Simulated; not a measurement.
## Sn₂O: molecular dynamics

System: Sn₂O.
Method: RKS revPBE/def2-SVP.

The geometry comes from this level: PBE-D4/def2-TZVP. Figures and captions count atoms from 1; the log counts them from 0 in places.

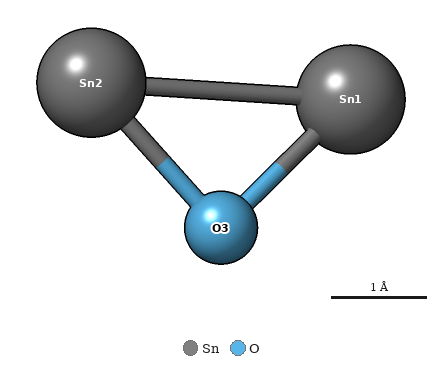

Fig. 1: The input geometry (ball-and-stick view, seen at a tilt; atoms are numbered from 1 in the order of the input). Sticks mark near contacts. Bond lengths as drawn: O–Sn 2.05 Å and Sn–Sn 2.87 Å.

Input:
```yaml
crystal:
  periodic: [false, false, false]
  atoms:
    - {symbol: Sn, position_ang: [-0.989266, 0.282866, 1.114269]}
    - {symbol: Sn, position_ang: [1.298867, -0.724435, -0.298831]}
    - {symbol: O, position_ang: [-0.309611, 0.441569, -0.815439]}
basis:
  gaussian: {orbitals: def2-SVP}
hamiltonian: {xc: {name: revPBE}}
md: {timestep: 2 fs, n_steps: 20, ensemble: nvt_langevin, temperature: 1000, initial_velocities: maxwell_boltzmann, friction: 0.01, seed: 665}
scf: {omitted_lower_state_checks: [starts]}
```

Run as:
```bash
dft run in.yaml --threads 2 --pin off --events-out ev --progress --plain --max-ram 4352MiB
```

The program's output:
```
Functional definition: revPBE
  name "revPBE"
  cite "Zhang & Yang, Phys. Rev. Lett. 80, 890 (1998) doi:10.1103/PhysRevLett.80.890"
  cite "Perdew, Burke & Ernzerhof, Phys. Rev. Lett. 77, 3865 (1996) doi:10.1103/PhysRevLett.77.3865"
  parameter kappa = 1.245
  parameter beta = 0.06672455060314922
  exchange = pbe_x(kappa = kappa, mu = beta*pi^2/3)
  correlation = pbe_c(beta = beta)
these checks for a lower state are left out or cut short: starts
725 factors; their error is unknown
mean field evaluation 1: about -13700.0188 eV, gradient 7.1e1 eV
mean field evaluation 2: about -13493.5371 eV, gradient 2.0e2 eV
mean field evaluation 4: about -13709.8341 eV, gradient 1.6e1 eV
mean field evaluation 8: about -13710.7252 eV, gradient 2.9e-1 eV
mean field evaluation 16: about -13710.7142 eV, gradient 2.9e-4 eV
mean field -13710.71417216 eV, -503.8594523709 hartree, gradient 3.1e-5 eV, S^2 0.000000; 0 other end points of the search recorded, 0 dependent functions left out
the calculation of the forces begins
reference -13710.71420848 eV, -503.8594537057 hartree; 26, 26 occupied and 40, 40 virtual orbitals, 725 factors
md step     0: t =     0.00 fs  T =   666.7 K  F+E_penalty+E_count = -13710.71417216 eV  E_kin = 0.258520 eV  (28 SCF iters)
these checks for a lower state are left out or cut short: starts, cluster_reference, orbital_swaps, neighbouring_geometries, increment
725 factors; their error is unknown
mean field -13710.68704784 eV, -503.8584555706 hartree, gradient 6.1e-5 eV, S^2 0.000000; 0 other end points of the search recorded, 0 dependent functions left out
[... from here on the field's lines of each further geometry are left out, up to the last ...]
md step     1: t =     2.00 fs  T =   506.3 K  F+E_penalty+E_count = -13710.68704784 eV  E_kin = 0.196314 eV  (26 SCF iters)
md step     2: t =     4.00 fs  T =   448.8 K  F+E_penalty+E_count = -13710.65482572 eV  E_kin = 0.174041 eV  (26 SCF iters)
md step     3: t =     6.00 fs  T =   387.9 K  F+E_penalty+E_count = -13710.62051480 eV  E_kin = 0.150408 eV  (25 SCF iters)
md step     4: t =     8.00 fs  T =   416.9 K  F+E_penalty+E_count = -13710.59137884 eV  E_kin = 0.161683 eV  (26 SCF iters)
md step     5: t =    10.00 fs  T =   390.9 K  F+E_penalty+E_count = -13710.57396730 eV  E_kin = 0.151592 eV  (27 SCF iters)
md step     6: t =    12.00 fs  T =   269.4 K  F+E_penalty+E_count = -13710.56782865 eV  E_kin = 0.104483 eV  (27 SCF iters)
md step     7: t =    14.00 fs  T =   336.1 K  F+E_penalty+E_count = -13710.57753484 eV  E_kin = 0.130334 eV  (27 SCF iters)
md step     8: t =    16.00 fs  T =   482.6 K  F+E_penalty+E_count = -13710.60304385 eV  E_kin = 0.187159 eV  (27 SCF iters)
md step     9: t =    18.00 fs  T =   735.5 K  F+E_penalty+E_count = -13710.64066013 eV  E_kin = 0.285215 eV  (26 SCF iters)
md step    10: t =    20.00 fs  T =   840.0 K  F+E_penalty+E_count = -13710.68077341 eV  E_kin = 0.325750 eV  (26 SCF iters)
md step    11: t =    22.00 fs  T =   928.2 K  F+E_penalty+E_count = -13710.71136652 eV  E_kin = 0.359931 eV  (25 SCF iters)
md step    12: t =    24.00 fs  T =  1037.6 K  F+E_penalty+E_count = -13710.72714853 eV  E_kin = 0.402375 eV  (26 SCF iters)
md step    13: t =    26.00 fs  T =  1135.9 K  F+E_penalty+E_count = -13710.72701384 eV  E_kin = 0.440479 eV  (26 SCF iters)
md step    14: t =    28.00 fs  T =  1045.9 K  F+E_penalty+E_count = -13710.70875032 eV  E_kin = 0.405586 eV  (26 SCF iters)
md step    15: t =    30.00 fs  T =  1178.5 K  F+E_penalty+E_count = -13710.67421119 eV  E_kin = 0.456985 eV  (26 SCF iters)
md step    16: t =    32.00 fs  T =  1165.4 K  F+E_penalty+E_count = -13710.62816398 eV  E_kin = 0.451921 eV  (26 SCF iters)
md step    17: t =    34.00 fs  T =  1294.7 K  F+E_penalty+E_count = -13710.57872821 eV  E_kin = 0.502041 eV  (25 SCF iters)
md step    18: t =    36.00 fs  T =  1447.4 K  F+E_penalty+E_count = -13710.53268716 eV  E_kin = 0.561280 eV  (26 SCF iters)
md step    19: t =    38.00 fs  T =  1313.2 K  F+E_penalty+E_count = -13710.48812677 eV  E_kin = 0.509236 eV  (26 SCF iters)
the calculation of the forces begins
reference -13710.44974664 eV, -503.8497349125 hartree; 26, 26 occupied and 40, 40 virtual orbitals, 725 factors
these checks for a lower state are left out or cut short: starts
725 factors; their error is unknown
mean field -13710.44970910 eV, -503.8497335330 hartree, gradient 7.1e-5 eV, S^2 0.000000; 0 other end points of the search recorded, 0 dependent functions left out
the calculation of the forces begins
reference -13710.44974664 eV, -503.8497349125 hartree; 26, 26 occupied and 40, 40 virtual orbitals, 725 factors
md step    20: t =    40.00 fs  T =  1006.5 K  F+E_penalty+E_count = -13710.44970910 eV  E_kin = 0.390318 eV  (13 SCF iters)
```

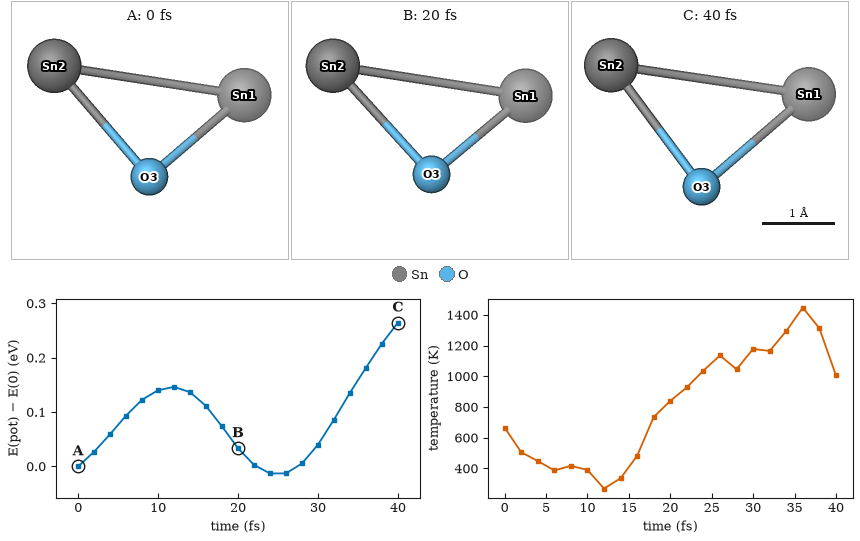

Fig. 2: Frames of the molecular dynamics (ball-and-stick, seen at a tilt) above the curves, on which the letters mark them. The trajectory kept here has 21 frames over 40 fs. The temperature starts at 667 K, ranges from 269 to 1447 K and averages 1127 K over the second half. The potential energy ends 0.264 eV above its first value. After an unweighted best fit of the last frame on the first, the root-mean-square displacement is 0.11 Å.

```
Total energy: -13710.44974664 eV, -503.8497349125 hartree
Atom 0 at    -1.061686     0.184702     1.106790 Å, force     0.966420     0.160249    -1.713602 eV/Å
Atom 1 at     1.381684    -0.821853    -0.284302 Å, force    -0.932033     0.722520    -0.174779 eV/Å
Atom 2 at    -0.110932     0.535291    -0.981028 Å, force    -0.034387    -0.882769     1.888381 eV/Å
Dipole moment:     0.077445    -0.264511     0.440555 e Å
Checks for a lower state left out: starts
```

Trajectory as extended XYZ (Å, eV, eV/Å), 21 frames, from step=0 to step=20:
```
3
Properties=species:S:1:pos:R:3:forces:R:3 step=0 time_fs=0.0 energy=-13710.71417 temperature=666.7
Sn   -0.9893    0.2829    1.1143   -0.3011   0.0114   0.5854
Sn    1.2989   -0.7244   -0.2988    0.5400  -0.3570   0.0596
O    -0.3096    0.4416   -0.8154   -0.2390   0.3455  -0.6450
3
Properties=species:S:1:pos:R:3:forces:R:3 step=1 time_fs=2.0 energy=-13710.68705 temperature=506.3
Sn   -0.9926    0.2813    1.1111   -0.4036  -0.0373   0.9265
Sn    1.3012   -0.7235   -0.2989    0.7494  -0.5223   0.1539
O    -0.2960    0.4408   -0.7892   -0.3458   0.5596  -1.0804
3
Properties=species:S:1:pos:R:3:forces:R:3 step=2 time_fs=4.0 energy=-13710.65483 temperature=448.8
Sn   -0.9961    0.2787    1.1088   -0.4983  -0.0831   1.2220
Sn    1.3041   -0.7222   -0.2985    0.9265  -0.6645   0.2323
O    -0.2843    0.4400   -0.7668   -0.4281   0.7476  -1.4543
3
Properties=species:S:1:pos:R:3:forces:R:3 step=3 time_fs=6.0 energy=-13710.62052 temperature=387.9
Sn   -0.9988    0.2766    1.1078   -0.5895  -0.1278   1.4888
Sn    1.3074   -0.7220   -0.2972    1.0700  -0.7847   0.2960
O    -0.2731    0.4410   -0.7460   -0.4805   0.9125  -1.7848
3
Properties=species:S:1:pos:R:3:forces:R:3 step=4 time_fs=8.0 energy=-13710.59138 temperature=416.9
Sn   -1.0000    0.2760    1.1078   -0.6700  -0.1684   1.7035
Sn    1.3112   -0.7232   -0.2940    1.1553  -0.8659   0.3370
O    -0.2611    0.4463   -0.7273   -0.4854   1.0343  -2.0405
3
Properties=species:S:1:pos:R:3:forces:R:3 step=5 time_fs=10.0 energy=-13710.57397 temperature=390.9
Sn   -1.0012    0.2750    1.1083   -0.7261  -0.2042   1.8463
Sn    1.3162   -0.7237   -0.2896    1.1623  -0.8882   0.3535
O    -0.2513    0.4544   -0.7126   -0.4361   1.0924  -2.1998
3
Properties=species:S:1:pos:R:3:forces:R:3 step=6 time_fs=12.0 energy=-13710.56783 temperature=269.4
Sn   -1.0034    0.2731    1.1083   -0.7547  -0.2340   1.9174
Sn    1.3210   -0.7241   -0.2856    1.1153  -0.8679   0.3541
O    -0.2442    0.4635   -0.7025   -0.3606   1.1020  -2.2715
3
Properties=species:S:1:pos:R:3:forces:R:3 step=7 time_fs=14.0 energy=-13710.57754 temperature=336.1
Sn   -1.0065    0.2701    1.1075   -0.7389  -0.2543   1.8779
Sn    1.3249   -0.7259   -0.2832    1.0089  -0.8037   0.3379
O    -0.2378    0.4760   -0.6982   -0.2700   1.0581  -2.2158
3
Properties=species:S:1:pos:R:3:forces:R:3 step=8 time_fs=16.0 energy=-13710.60304 temperature=482.6
Sn   -1.0103    0.2664    1.1067   -0.6709  -0.2639   1.7242
Sn    1.3292   -0.7290   -0.2812    0.8254  -0.6801   0.3044
O    -0.2321    0.4920   -0.6989   -0.1545   0.9440  -2.0286
3
Properties=species:S:1:pos:R:3:forces:R:3 step=9 time_fs=18.0 energy=-13710.64066 temperature=735.5
Sn   -1.0148    0.2628    1.1059   -0.5477  -0.2559   1.4561
Sn    1.3345   -0.7344   -0.2785    0.5638  -0.4910   0.2520
O    -0.2283    0.5099   -0.7058   -0.0161   0.7470  -1.7081
3
Properties=species:S:1:pos:R:3:forces:R:3 step=10 time_fs=20.0 energy=-13710.68077 temperature=840.0
Sn   -1.0191    0.2591    1.1054   -0.3690  -0.2237   1.0712
Sn    1.3408   -0.7416   -0.2760    0.2840  -0.2809   0.1948
O    -0.2236    0.5264   -0.7203    0.0850   0.5047  -1.2660
3
Properties=species:S:1:pos:R:3:forces:R:3 step=11 time_fs=22.0 energy=-13710.71137 temperature=928.2
Sn   -1.0231    0.2546    1.1048   -0.1705  -0.1739   0.6418
Sn    1.3470   -0.7493   -0.2742    0.0305  -0.0835   0.1379
O    -0.2186    0.5388   -0.7410    0.1401   0.2574  -0.7797
3
Properties=species:S:1:pos:R:3:forces:R:3 step=12 time_fs=24.0 energy=-13710.72715 temperature=1037.6
Sn   -1.0272    0.2491    1.1037    0.0249  -0.1162   0.2154
Sn    1.3524   -0.7577   -0.2736   -0.1913   0.0944   0.0816
O    -0.2132    0.5479   -0.7663    0.1664   0.0219  -0.2970
3
Properties=species:S:1:pos:R:3:forces:R:3 step=13 time_fs=26.0 energy=-13710.72701 temperature=1135.9
Sn   -1.0307    0.2440    1.1031    0.2192  -0.0527  -0.2127
Sn    1.3569   -0.7665   -0.2736   -0.3662   0.2385   0.0315
O    -0.2032    0.5541   -0.7960    0.1470  -0.1857   0.1812
3
Properties=species:S:1:pos:R:3:forces:R:3 step=14 time_fs=28.0 energy=-13710.70875 temperature=1045.9
Sn   -1.0340    0.2389    1.1036    0.3918   0.0089  -0.5992
Sn    1.3600   -0.7752   -0.2741   -0.5225   0.3730  -0.0235
O    -0.1929    0.5599   -0.8277    0.1306  -0.3819   0.6227
3
Properties=species:S:1:pos:R:3:forces:R:3 step=15 time_fs=30.0 energy=-13710.67421 temperature=1178.5
Sn   -1.0380    0.2324    1.1043    0.5339   0.0631  -0.9210
Sn    1.3622   -0.7835   -0.2750   -0.6659   0.5005  -0.0819
O    -0.1846    0.5646   -0.8594    0.1320  -0.5636   1.0029
3
Properties=species:S:1:pos:R:3:forces:R:3 step=16 time_fs=32.0 energy=-13710.62816 temperature=1165.4
Sn   -1.0426    0.2245    1.1046    0.6524   0.1077  -1.1840
Sn    1.3646   -0.7913   -0.2764   -0.7819   0.6054  -0.1337
O    -0.1748    0.5666   -0.8906    0.1295  -0.7131   1.3177
3
Properties=species:S:1:pos:R:3:forces:R:3 step=17 time_fs=34.0 energy=-13710.57873 temperature=1294.7
Sn   -1.0471    0.2152    1.1048    0.7483   0.1395  -1.3839
Sn    1.3676   -0.7988   -0.2781   -0.8595   0.6758  -0.1706
O    -0.1622    0.5643   -0.9192    0.1112  -0.8153   1.5545
3
Properties=species:S:1:pos:R:3:forces:R:3 step=18 time_fs=36.0 energy=-13710.53269 temperature=1447.4
Sn   -1.0522    0.2042    1.1053    0.8293   0.1572  -1.5281
Sn    1.3712   -0.8066   -0.2802   -0.8997   0.7092  -0.1854
O    -0.1468    0.5570   -0.9430    0.0704  -0.8663   1.7135
3
Properties=species:S:1:pos:R:3:forces:R:3 step=19 time_fs=38.0 energy=-13710.48813 temperature=1313.2
Sn   -1.0577    0.1938    1.1061    0.9062   0.1626  -1.6381
Sn    1.3762   -0.8145   -0.2821   -0.9233   0.7234  -0.1838
O    -0.1281    0.5474   -0.9634    0.0172  -0.8860   1.8219
3
Properties=species:S:1:pos:R:3:forces:R:3 step=20 time_fs=40.0 energy=-13710.44971 temperature=1006.5
Sn   -1.0617    0.1847    1.1068    0.9664   0.1602  -1.7136
Sn    1.3817   -0.8219   -0.2843   -0.9320   0.7225  -0.1748
O    -0.1109    0.5353   -0.9810   -0.0344  -0.8828   1.8884
```

Key numbers:

| quantity | value |
| --- | --- |
| outcome | finished |
| mean temperature over the second half | 1127 K |
| trajectory | 20 steps, 40 fs |
| ensemble | nvt_langevin |
| temperature in the input | 1000 K |
| time step | 2 fs |
| potential energy (last step) | −13710.4497 eV |
| SCF solution under orbital rotations (last step) | stable |
| largest force (length of the vector) (last step) | 2.085 eV/Å |
| dipole moment (last step) | 2.50 D |
| hardware | 2 threads of Arm Neoverse V2, 23 GiB of memory available, shared host |
| wall time | 14 s (CPU time 25 s) |
| peak memory | 0.28 GiB |

So short a trajectory is not equilibrated. The logged temperature at the start can lie below the typed one, since it is counted over all degrees of freedom.
